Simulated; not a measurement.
Fe3Si, space group P4/mmm: site moment.

Method: PBEsol; plane-wave spin-polarised DFT, collinear, default PAW files, self-consistent single point. Run with cutoff 420 eV, 12×12×12 k-mesh, Fermi-Dirac occupations, smearing width 0.1 eV, search for lower states off, initial order antiferro q=(1/2,1/2,1/2) +-+-+-, supercell matrix ([2, 0, 0], [1, 1, 0], [1, 0, 1]), start orbitals atoms, PAW set soft 2, starting moments 2.8 -2.8 2.8 -2.8 2.8 -2.8 0 0 μB. Functional: PBEsol. The state is antiferromagnetic and need not be the lowest. Moments collapse or turn in other orders of this system. The cell is a computed entry of a database, at its computed volume; whether it is the phase that this substance takes at low temperature was not checked, so the results belong to this structure alone. The program's own search for lower states was off in the run that this rests on.

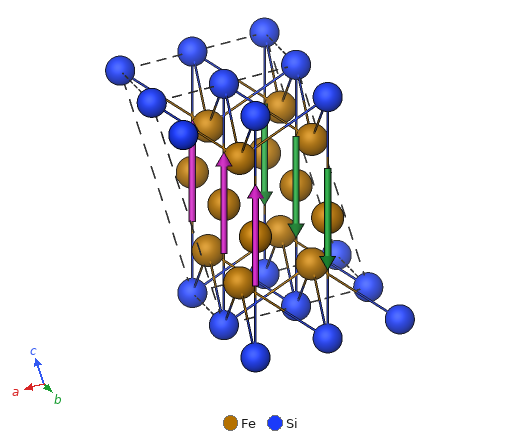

Site moment as arrows, the longest 2.57 μB. Up and down stand for the sign. Arrows give size and sign along the axis of quantisation, drawn up and down the page. The two directions have two colours. Bonds to atoms that aren't drawn are left out. 1×2×1 cells are drawn. Some periodic images of atoms are drawn too.

What does this show?

Opposed moments of equal size cancel, so the cell has no net moment. Symmetry leaves 3 kinds of site among the 8 atoms, and equivalent atoms carry values of equal size. Of the site moment by atom, the largest in size is 2.57 μB, on Fe3.

Measured cost: 72 s on 4 threads of Arm Neoverse V1, shared host (SCF, PBEsol, spin-polarised, Fe3Si, 8 atoms, k-mesh 12×12×12, cutoff 420 eV).

[Hosts, paths, dates, database ids (printed as entryN), source tags and the programs' standing remarks are cut or masked in the printed files.]

[Where a cell is said to come from a database of computed structures, the database is the Materials Project.]
